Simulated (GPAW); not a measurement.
**LiF (Fm-3m): refractive index against wavelength**

The refractive index of LiF (Fm-3m) below the direct gap (9.07 eV on the mesh) is read from one computed spectrum, n = √(Re ε).

It takes space group Fm-3m (No. 225, cubic). The conventional cell has a = 4.028 Å, b = 4.028 Å, c = 4.028 Å, α = 90.00°, β = 90.00°, γ = 90.00°. F on site b is surrounded by 6 Li at 2.01 Å. Around Li on site a lie 6 F at 2.01 Å.

Method: GPAW 26.7.0, PBE, RPA, k-mesh 15×15×15, local fields up to 50 eV, Lorentzian half width 0.12 eV.

Launch of the response step: `OMP_NUM_THREADS=1 python df.py`. The run took 22 s, its band step included, on 1 thread of Arm Neoverse V1, on a shared host.

| wavelength (nm) | photon energy E (eV) | n |
| --- | --- | --- |
| 532 | 2.331 | 1.3978 |
| 450 | 2.755 | 1.4014 |
| 405 | 3.061 | ? |
| 365 | 3.397 | 1.4081 |
| 308 | 4.025 | 1.4165 |
| 266 | 4.661 | 1.4272 |
| 248 | 4.999 | 1.4339 |

In the single-oscillator model n² − 1 = E₀E_d/(E₀² − E²), so 1/(n² − 1) = E₀/E_d − E²/(E₀E_d) is linear in E².

Working, on the rows shown:

| x = E² (eV²) | y = 1/(n² − 1) |
| --- | --- |
| 5.43137 | 1.04839 |
| 7.59115 | 1.03743 |
| 11.5384 | 1.01756 |
| 16.2043 | 0.993569 |
| 21.7255 | 0.964413 |
| 24.9936 | 0.946908 |

Means: x̄ = 14.581, ȳ = 1.0014. Σ(x − x̄)(y − ȳ) = -1.575, Σ(x − x̄)² = 303.9. Slope = -1.575 / 303.9 = -0.005183; intercept = ȳ − slope · x̄ = 1.0769. Turned back into n, the line misses the rows shown by at most 0.00022.

Problem. What does the fit predict for the withheld row, and how well does it do?

Solution. At x = 9.3718 the line gives y = 1.0284, that is 1.4044. The run gave 1.4044, so the interpolation holds to the digits printed.

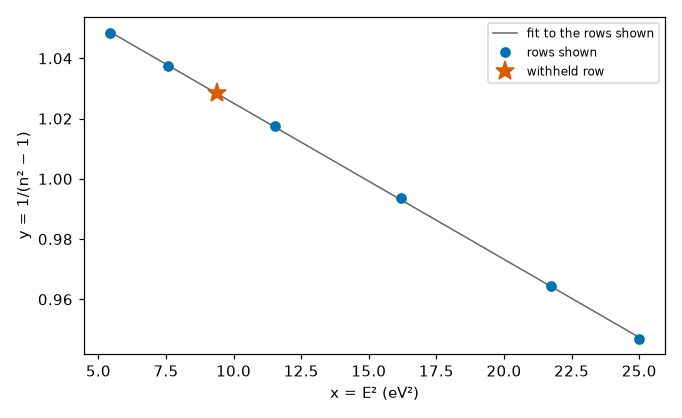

Refitted with all rows, the slope is -0.005184 and the intercept 1.077. These give E₀ = √(intercept/−slope) = 14.41 eV and E_d = E₀/intercept = 13.4 eV; E₀ is 1.6 times the direct gap. The electronic limit at long wavelengths, without lattice vibrations, is n = √(1 + 1/intercept) = 1.389. Excitons are left out; PBE gaps are as a rule too small. The values come from a sum over the points of one k-mesh and carry its error, which grows as the direct gap shrinks. This version of GPAW has incomplete matrix elements in the optical limit, which can lower ε − 1 by up to a tenth where first-row anions or d states rule. The local-field cutoff holds few shells of reciprocal vectors for this small cell, so ε∞ can read a few per cent high.
